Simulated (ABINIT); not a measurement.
# NaH: infrared lines

NaH in the cubic space group Fm3̄m; a = 4.694 Å. The modes were computed with LDA in ABINIT (a plane-wave cutoff of 1034 eV and 8 × 8 × 8 k-points), at the computed lattice constants. Each line is drawn with a width of 10 cm⁻¹, chosen for the plot; the lines are those of transverse modes, and the longitudinal ones of polar modes lie higher.

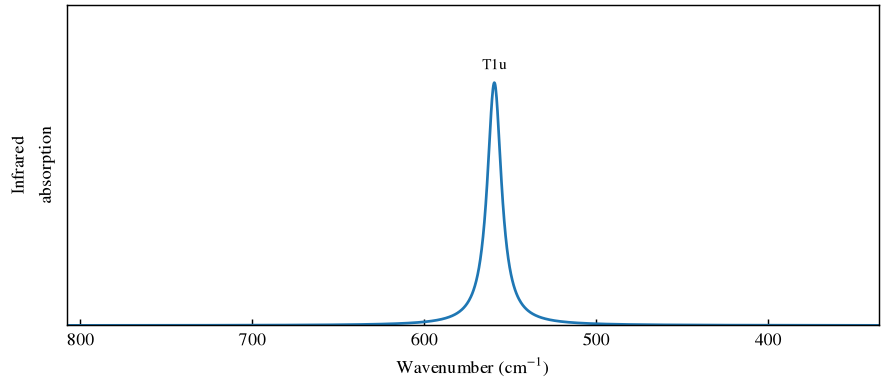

With two atoms in the primitive cell there are 3 optical modes. The two transverse ones lie at 559.0 cm⁻¹; the longitudinal one is lifted by its electric field. The vibrations raise the dielectric constant from 3.36 (electrons alone) to 9.03. By the Lyddane–Sachs–Teller relation the longitudinal partner of the single infrared mode then lies at 917 cm⁻¹.

Wall times in the study that this comes from, which may hold more runs than are used here (ABINIT, LDA, NaH, 2 atoms, k-mesh 8×8×8, cutoff 38 Ha), on shared hosts:

| run | hardware | wall time |
| --- | --- | --- |
| single point | 2 MPI ranks of Arm Neoverse N1 | 9.3 s |
| zone-centre linear response | 2 MPI ranks of Arm Neoverse N1 | 5.1 min |
| zone-centre analysis | 1 thread of Arm Neoverse N1 | 0.55 s |

Each time is that of one step. Some steps read the files of earlier runs, which need not all be listed here.
